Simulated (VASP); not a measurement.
# Single-point calculation of GaP

The run: single-point calculation of GaP (F-43m, 16 atoms in the cell). Method and program: Kohn-Sham DFT of a periodic cell, LDA, VASP PAW LDA potentials, recommended, no spin polarisation (VASP 6.6.1).

The structure derives from an entry of the Crystallography Open Database. It belongs to a series of runs on one base structure; here: grid = ENCUT=400 dk=1.6 cell=2x2x2 ISMEAR=0 SIGMA=0.05 LREAL=Auto EDIFF=1e-06.

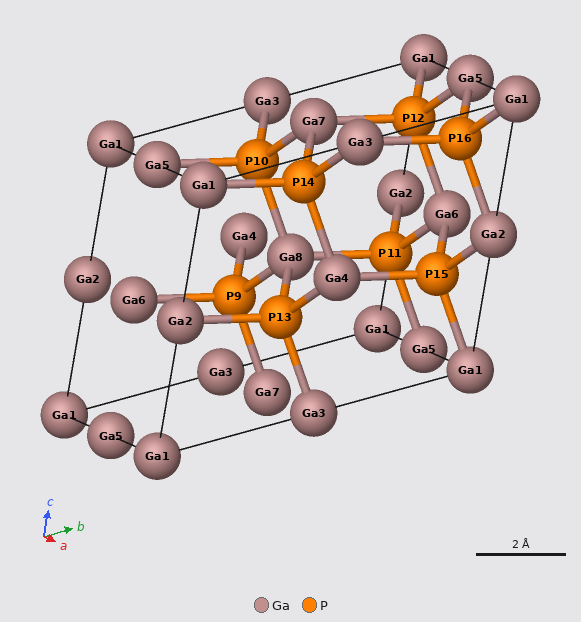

*The input geometry (ball-and-stick view of the cell of the calculation, seen slightly off an axis; atoms are numbered from 1 in the order of the input).*

INCAR
```
  PREC = Accurate
  ENCUT = 400
  EDIFF = 1E-6
  ISMEAR = 0
  SIGMA = 0.05
  LREAL = Auto
  LASPH = True
  NELM = 120
  ALGO = Fast
  ISIF = 2
  LWAVE = False
  LCHARG = False
  GGA = CA
  NBANDS = 80
```

KPOINTS
```
Automatic mesh
0
Gamma
  1 1 1
```

POSCAR
```
GaP
1.0
    0.0000000000      5.4505000000      5.4505000000
    5.4505000000      0.0000000000      5.4505000000
    5.4505000000      5.4505000000      0.0000000000
Ga P
8 8
Direct
    0.0000000000      0.0000000000      0.0000000000
    0.0000000000      0.0000000000      0.5000000000
    0.0000000000      0.5000000000      0.0000000000
    0.0000000000      0.5000000000      0.5000000000
    0.5000000000      0.0000000000      0.0000000000
    0.5000000000      0.0000000000      0.5000000000
    0.5000000000      0.5000000000      0.0000000000
    0.5000000000      0.5000000000      0.5000000000
    0.3750000000      0.3750000000      0.3750000000
    0.3750000000      0.3750000000      0.8750000000
    0.3750000000      0.8750000000      0.3750000000
    0.3750000000      0.8750000000      0.8750000000
    0.8750000000      0.3750000000      0.3750000000
    0.8750000000      0.3750000000      0.8750000000
    0.8750000000      0.8750000000      0.3750000000
    0.8750000000      0.8750000000      0.8750000000
```

Launched with:
```bash
cat potpaw_LDA.64/Ga_d/POTCAR potpaw_LDA.64/P/POTCAR > POTCAR
mpirun -np 1 vasp_std > vasp.out
```

OSZICAR
```
N       E                     dE             d eps       ncg     rms          rms(c)
DAV:   1     0.147939364073E+04    0.14794E+04   -0.55439E+04   176   0.230E+03
DAV:   2     0.206951491727E+03   -0.12724E+04   -0.12464E+04   176   0.692E+02
DAV:   3    -0.351778545975E+02   -0.24213E+03   -0.22310E+03   176   0.202E+02
DAV:   4    -0.688279329844E+02   -0.33650E+02   -0.32567E+02   216   0.639E+01
DAV:   5    -0.701496249578E+02   -0.13217E+01   -0.13204E+01   216   0.124E+01    0.137E+01
RMM:   6    -0.655726208067E+02    0.45770E+01   -0.97130E+00   212   0.104E+01    0.841E+00
RMM:   7    -0.649855376604E+02    0.58708E+00   -0.78288E+00   202   0.525E+00    0.425E+00
RMM:   8    -0.648945901700E+02    0.90947E-01   -0.10910E+00   209   0.465E+00    0.931E-01
RMM:   9    -0.648910284503E+02    0.35617E-02   -0.29038E-01   212   0.220E+00    0.264E-01
RMM:  10    -0.648979055520E+02   -0.68771E-02   -0.82843E-02   245   0.770E-01    0.173E-01
RMM:  11    -0.649025709699E+02   -0.46654E-02   -0.53849E-02   231   0.374E-01    0.459E-02
RMM:  12    -0.649049237044E+02   -0.23527E-02   -0.23872E-02   245   0.237E-01    0.427E-02
RMM:  13    -0.649070613011E+02   -0.21376E-02   -0.21463E-02   230   0.153E-01    0.883E-02
RMM:  14    -0.649081711645E+02   -0.11099E-02   -0.11522E-02   213   0.110E-01    0.326E-02
RMM:  15    -0.649093053461E+02   -0.11342E-02   -0.11228E-02   259   0.685E-02    0.471E-02
RMM:  16    -0.649099212903E+02   -0.61594E-03   -0.64502E-03   205   0.515E-02    0.303E-02
RMM:  17    -0.649105627130E+02   -0.64142E-03   -0.65310E-03   160   0.360E-02    0.286E-02
RMM:  18    -0.649109259311E+02   -0.36322E-03   -0.38084E-03   172   0.332E-02    0.149E-02
RMM:  19    -0.649113211844E+02   -0.39525E-03   -0.39826E-03   151   0.267E-02    0.151E-02
RMM:  20    -0.649115568170E+02   -0.23563E-03   -0.23913E-03   147   0.221E-02    0.108E-02
RMM:  21    -0.649118001976E+02   -0.24338E-03   -0.24854E-03   170   0.218E-02    0.481E-03
RMM:  22    -0.649119518621E+02   -0.15166E-03   -0.15269E-03   148   0.196E-02    0.311E-03
RMM:  23    -0.649121036840E+02   -0.15182E-03   -0.15250E-03   127   0.144E-02    0.494E-04
RMM:  24    -0.649122047835E+02   -0.10110E-03   -0.10164E-03   104   0.117E-02    0.784E-04
RMM:  25    -0.649123002057E+02   -0.95422E-04   -0.95816E-04    89   0.103E-02    0.614E-04
RMM:  26    -0.649123680110E+02   -0.67805E-04   -0.68137E-04    81   0.891E-03    0.603E-04
RMM:  27    -0.649124287927E+02   -0.60782E-04   -0.61053E-04    84   0.818E-03    0.766E-04
RMM:  28    -0.649124745096E+02   -0.45717E-04   -0.45929E-04    73   0.718E-03    0.997E-04
RMM:  29    -0.649125136924E+02   -0.39183E-04   -0.39352E-04    67   0.648E-03    0.482E-04
RMM:  30    -0.649125444212E+02   -0.30729E-04   -0.30871E-04    58   0.569E-03    0.444E-04
RMM:  31    -0.649125699256E+02   -0.25504E-04   -0.25616E-04    54   0.526E-03    0.371E-04
RMM:  32    -0.649125905902E+02   -0.20665E-04   -0.20755E-04    53   0.466E-03    0.350E-04
RMM:  33    -0.649126072272E+02   -0.16637E-04   -0.16715E-04    51   0.430E-03    0.153E-04
RMM:  34    -0.649126211091E+02   -0.13882E-04   -0.13944E-04    47   0.398E-03    0.840E-05
RMM:  35    -0.649126320444E+02   -0.10935E-04   -0.10983E-04    47   0.371E-03    0.357E-05
RMM:  36    -0.649126413731E+02   -0.93287E-05   -0.93665E-05    47   0.337E-03    0.395E-05
RMM:  37    -0.649126486082E+02   -0.72351E-05   -0.72671E-05    48   0.316E-03    0.347E-05
RMM:  38    -0.649126548646E+02   -0.62564E-05   -0.62818E-05    48   0.290E-03    0.259E-05
RMM:  39    -0.649126596710E+02   -0.48064E-05   -0.48266E-05    48   0.271E-03    0.393E-05
RMM:  40    -0.649126638663E+02   -0.41953E-05   -0.42119E-05    48   0.251E-03    0.257E-05
RMM:  41    -0.649126670578E+02   -0.31915E-05   -0.32054E-05    47   0.237E-03    0.403E-05
RMM:  42    -0.649126698663E+02   -0.28086E-05   -0.28236E-05    49   0.219E-03    0.216E-05
RMM:  43    -0.649126719876E+02   -0.21212E-05   -0.21299E-05    48   0.212E-03    0.338E-05
RMM:  44    -0.649126739435E+02   -0.19560E-05   -0.19635E-05    48   0.197E-03    0.239E-05
RMM:  45    -0.649126754709E+02   -0.15274E-05   -0.15344E-05    45   0.188E-03    0.331E-05
RMM:  46    -0.649126767484E+02   -0.12775E-05   -0.12883E-05    46   0.169E-03    0.212E-05
RMM:  47    -0.649126776935E+02   -0.94508E-06   -0.95188E-06    46   0.169E-03
   1 F= -.64912678E+02 E0= -.64912678E+02  d E =-.130594E-13
```

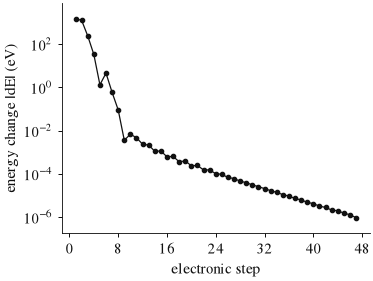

*Convergence of the self-consistent field: energy change |dE| against the electronic step.*

It takes 47 electronic steps. The density is held fixed in the first few steps, and dE rises again when its update begins.

Parts of OUTCAR
```
PREC = Accurate
   ENCUT = 400
   EDIFF = 1E-6
   ISMEAR = 0
   LREAL = Auto
   LASPH = True
   NELM = 120
   ISIF = 2
   GGA = CA

 Found      1 irreducible k-points:

 Following reciprocal coordinates:
            Coordinates               Weight
  0.000000  0.000000  0.000000      1.000000
   k-points           NKPTS =      1   k-points in BZ     NKDIM =      1   number of bands    NBANDS=     80
   number of dos      NEDOS =    301   number of ions     NIONS =     16
   total plane-waves  NPLWV = 125000
   dimension x,y,z NGX =    50 NGY =   50 NGZ =   50
   dimension x,y,z NGXF=   100 NGYF=  100 NGZF=  100
   ions per type =               8   8
   NGX,Y,Z   is equivalent  to a cutoff of  10.78, 10.78, 10.78 a.u.
   NGXF,Y,Z  is equivalent  to a cutoff of  21.57, 21.57, 21.57 a.u.
 SYSTEM =  unknown system
   PREC   = accura    normal or accurate (medium, high low for compatibility)
   ISTART =      0    job   : 0-new  1-cont  2-samecut
   ICHARG =      2    charge: 1-file 2-atom 10-const
   ISPIN  =      1    spin polarized calculation?
   LNONCOLLINEAR =      F non collinear calculations
   LSORBIT =      F    spin-orbit coupling
   LASPH  =      T    aspherical Exc in radial PAW
   ENCUT  =  400.0 eV  29.40 Ry    5.42 a.u.  12.57 12.57 12.57*2*pi/ulx,y,z
   NELM   =    120;   NELMIN=  2; NELMDL= -5     # of ELM steps
   EDIFF  = 0.1E-05   stopping-criterion for ELM
   LREAL  =      T    real-space projection
   EDIFFG = 0.1E-04   stopping-criterion for IOM
   NSW    =      0    number of steps for IOM
   IBRION =     -1    ionic relax: 0-MD 1-quasi-New 2-CG
   NFREE  =      0    steps in history (QN), initial steepest desc. (CG)
   ISIF   =      2    stress and relaxation
   ISYM   =      2    0-nonsym 1-usesym 2-fastsym
   POTIM  = 0.5000    time-step for ionic-motion
   TEBEG  =    0.0;   TEEND  =   0.0 temperature during run
   PSTRESS=    0.0 pullay stress
   NELECT =     144.0000    total number of electrons
   NUPDOWN=      -1.0000    fix difference up-down
   EMIN   =  10.00;   EMAX   =-10.00  energy-range for DOS
   EFERMI =   0.00;   METHOD = LEGACY
   ISMEAR =     0;   SIGMA  =   0.05  broadening in eV -4-tet -1-fermi 0-gaus
   EFERMI_NEDOS =   21; number of points for ismear=-14 and -15
   IALGO  =     68    algorithm
   IMIX   =      4    mixing-type and parameters
     AMIX     =   0.40;   BMIX     =  1.00
     AMIX_MAG =   1.60;   BMIX_MAG =  1.00
  volume/ion in A,a.u.               =      20.24       136.59
  Fermi-wavevector in a.u.,A,eV,Ry     =   1.249538  2.361284 21.243377  1.561344
  Thomas-Fermi vector in A             =   2.383574
   LORBIT       =      0    0 simple, 1 ext, 2 COOP (PROOUT), +10 PAW based schemes
   GGA     = CA    functional components
   LHFCALC =     F    Hartree Fock is set to
   AEXX    =    0.0000 exact exchange contribution
   IVDW    =     0    specifies the selected vdW correction
   LEPSILON=     F    determine dielectric tensor
   LRPA    =     F    only Hartree local field effects (RPA)
 non-spin polarized calculation
 RMM-DIIS sequential band-by-band and
 Gauss-broadening in eV      SIGMA  =   0.05
  energy-cutoff  :      400.00
  volume of cell :      323.85
 maximum number of plane-waves:      5961
 NGX is ok and might be reduce to    50
   NGX = 25   NGY = 25   NGZ = 25

 number of electron     144.0000104 magnetization

 Free energy of the ion-electron system (eV)
  ---------------------------------------------------
  ext. energy  EPLUGINS =         0.00000000
  ---------------------------------------------------
  free energy    TOTEN  =       -64.91267769 eV

  energy without entropy =      -64.91267769  energy(sigma->0) =      -64.91267769

 E-fermi :   5.1576     XC(G=0): -10.0600     alpha+bet :-10.8569

 val. band max:        4.8859859384   @ k =   0.0000   0.0000   0.0000
 cond. band min:       6.0804815604   @ k =   0.0000   0.0000   0.0000
 fundamental gap:      1.1944956220
 Fermi energy:         5.1575532225

 k-point     1 :       0.0000    0.0000    0.0000
  band No.  band energies     occupation
      1     -10.3139      2.00000
      2     -10.3139      2.00000
      3     -10.3139      2.00000
      4     -10.2796      2.00000
      5     -10.2796      2.00000
      6     -10.2796      2.00000
      7     -10.2796      2.00000
      8     -10.2177      2.00000
      9     -10.2177      2.00000
     10     -10.2177      2.00000
     11     -10.1956      2.00000
     12     -10.1956      2.00000
     13     -10.1956      2.00000
     14     -10.1956      2.00000
     15     -10.1956      2.00000
     16     -10.1956      2.00000
     17     -10.1956      2.00000
     18     -10.1956      2.00000
     19     -10.1663      2.00000
     20     -10.1663      2.00000
     21     -10.1663      2.00000
     22     -10.1558      2.00000
     23     -10.1558      2.00000
     24     -10.1558      2.00000
     25     -10.1558      2.00000
     26     -10.1558      2.00000
     27     -10.1558      2.00000
     28     -10.1318      2.00000
     29     -10.1318      2.00000
     30     -10.1239      2.00000
     31     -10.1239      2.00000
     32     -10.1239      2.00000
     33     -10.1239      2.00000
     34     -10.1239      2.00000
     35     -10.1239      2.00000
     36     -10.1239      2.00000
     37     -10.1239      2.00000
     38     -10.1109      2.00000
     39     -10.1109      2.00000
     40     -10.1109      2.00000
     41      -7.7169      2.00000
     42      -5.5766      2.00000
     43      -5.5766      2.00000
     44      -5.5766      2.00000
     45      -5.5766      2.00000
     46      -4.5970      2.00000
     47      -4.5970      2.00000
     48      -4.5970      2.00000
     49      -2.1794      2.00000
     50      -2.1794      2.00000
     51      -2.1794      2.00000
     52      -2.0259      2.00000
     53      -2.0259      2.00000
     54      -2.0259      2.00000
     55      -2.0259      2.00000
     56       2.0633      2.00000
     57       2.0633      2.00000
     58       2.0633      2.00000
     59       2.0633      2.00000
     60       2.0633      2.00000
     61       2.0633      2.00000
     62       3.7015      2.00000
     63       3.7015      2.00000
     64       3.7015      2.00000
     65       3.7015      2.00000
     66       3.7015      2.00000
     67       3.7015      2.00000
     68       3.7015      2.00000
     69       3.7015      2.00000
     70       4.8860      2.00000
     71       4.8860      2.00000
     72       4.8860      2.00000
     73       6.0805      0.00000
     74       6.0807      0.00000
     75       6.0870      0.00000
     76       6.2018      0.00000
     77       6.2077      0.00000
     78       6.2195      0.00000
     79       6.3218      0.00000
     80       6.3359      0.00000

------------------------ aborting loop because EDIFF is reached ----------------------------------------

  FORCE on cell =-STRESS in cart. coord.  units (eV):
  Direction    XX          YY          ZZ          XY          YZ          ZX
  --------------------------------------------------------------------------------------
  -------------------------------------------------------------------------------------
  Total        7.8220978      7.8220978      7.8220978      0.0000000     -0.0000000      0.0000000
  in kB       38.6985591     38.6985591     38.6985591      0.0000000     -0.0000000      0.0000000
  external PRESSURE =      38.6985591 kB  Pullay stress =       0.0000000 kB

 VOLUME and BASIS-vectors are now :
 -----------------------------------------------------------------------------
  energy-cutoff  :      400.00
  volume of cell :      323.85
      direct lattice vectors                 reciprocal lattice vectors
     0.000000000  5.450500000  5.450500000    -0.091734703  0.091734703  0.091734703
     5.450500000  0.000000000  5.450500000     0.091734703 -0.091734703  0.091734703
     5.450500000  5.450500000  0.000000000     0.091734703  0.091734703 -0.091734703

 POSITION                                       TOTAL-FORCE (eV/Angst)
 -----------------------------------------------------------------------------------
      0.00000      0.00000      0.00000        -0.000000     -0.000000      0.000000
      2.72525      2.72525      0.00000        -0.000000     -0.000000      0.000000
      2.72525      0.00000      2.72525        -0.000000     -0.000000      0.000000
      5.45050      2.72525      2.72525        -0.000000     -0.000000      0.000000
      0.00000      2.72525      2.72525        -0.000000     -0.000000      0.000000
      2.72525      5.45050      2.72525        -0.000000     -0.000000      0.000000
      2.72525      2.72525      5.45050        -0.000000     -0.000000      0.000000
      5.45050      5.45050      5.45050        -0.000000     -0.000000      0.000000
      4.08788      4.08788      4.08788         0.000000      0.000000     -0.000000
      6.81313      6.81313      4.08788         0.000000      0.000000      0.000000
      6.81313      4.08788      6.81313         0.000000      0.000000     -0.000000
      9.53838      6.81313      6.81313         0.000000      0.000000      0.000000
      4.08788      6.81313      6.81313         0.000000     -0.000000      0.000000
      6.81313      9.53838      6.81313         0.000000      0.000000     -0.000000
      6.81313      6.81313      9.53838         0.000000      0.000000     -0.000000
      9.53838      9.53838      9.53838         0.000000      0.000000     -0.000000
 -----------------------------------------------------------------------------------
    total drift:                                0.000014      0.000014      0.000015

  FREE ENERGIE OF THE ION-ELECTRON SYSTEM (eV)
  ---------------------------------------------------
  free  energy   TOTEN  =       -64.9126776935 eV

  energy  without entropy=      -64.9126776935  energy(sigma->0) =      -64.91267769
```

CONTCAR
```
GaP
   1.00000000000000
     0.0000000000000000    5.4504999999999999    5.4504999999999999
     5.4504999999999999    0.0000000000000000    5.4504999999999999
     5.4504999999999999    5.4504999999999999    0.0000000000000000
  Ga              P
     8     8
Direct
     0.0000000000000000    0.0000000000000000    0.0000000000000000
     0.0000000000000000    0.0000000000000000    0.5000000000000000
     0.0000000000000000    0.5000000000000000    0.0000000000000000
     0.0000000000000000    0.5000000000000000    0.5000000000000000
     0.5000000000000000    0.0000000000000000    0.0000000000000000
     0.5000000000000000    0.0000000000000000    0.5000000000000000
     0.5000000000000000    0.5000000000000000    0.0000000000000000
     0.5000000000000000    0.5000000000000000    0.5000000000000000
     0.3750000000000000    0.3750000000000000    0.3750000000000000
     0.3750000000000000    0.3750000000000000    0.8750000000000000
     0.3750000000000000    0.8750000000000000    0.3750000000000000
     0.3750000000000000    0.8750000000000000    0.8750000000000000
     0.8750000000000000    0.3750000000000000    0.3750000000000000
     0.8750000000000000    0.3750000000000000    0.8750000000000000
     0.8750000000000000    0.8750000000000000    0.3750000000000000
     0.8750000000000000    0.8750000000000000    0.8750000000000000

  0.00000000E+00  0.00000000E+00  0.00000000E+00
  0.00000000E+00  0.00000000E+00  0.00000000E+00
  0.00000000E+00  0.00000000E+00  0.00000000E+00
  0.00000000E+00  0.00000000E+00  0.00000000E+00
  0.00000000E+00  0.00000000E+00  0.00000000E+00
  0.00000000E+00  0.00000000E+00  0.00000000E+00
  0.00000000E+00  0.00000000E+00  0.00000000E+00
  0.00000000E+00  0.00000000E+00  0.00000000E+00
  0.00000000E+00  0.00000000E+00  0.00000000E+00
  0.00000000E+00  0.00000000E+00  0.00000000E+00
  0.00000000E+00  0.00000000E+00  0.00000000E+00
  0.00000000E+00  0.00000000E+00  0.00000000E+00
  0.00000000E+00  0.00000000E+00  0.00000000E+00
  0.00000000E+00  0.00000000E+00  0.00000000E+00
  0.00000000E+00  0.00000000E+00  0.00000000E+00
  0.00000000E+00  0.00000000E+00  0.00000000E+00
```

Results in brief

```csv
quantity,value
outcome,converged
space group (tolerance 0.01 Å),F-43m (216)
electrons treated,144
free energy,−64.9127 eV
Fermi energy,5.158 eV
gap on the k-point mesh,1.19 eV
pressure,3.87 GPa
largest force (length of the vector),under 0.001 eV/Å
hardware,"1 thread of Intel Xeon (Granite Rapids), 176 GiB of memory available, shared host"
wall time,66 s
peak memory,0.26 GiB
```

Notes

Settings chosen away from the usual ones: grid = ENCUT=400 dk=1.6 cell=2x2x2 ISMEAR=0 SIGMA=0.05 LREAL=Auto EDIFF=1e-06. The settings depart from the standard set-up of this series, which can bear on the numbers.
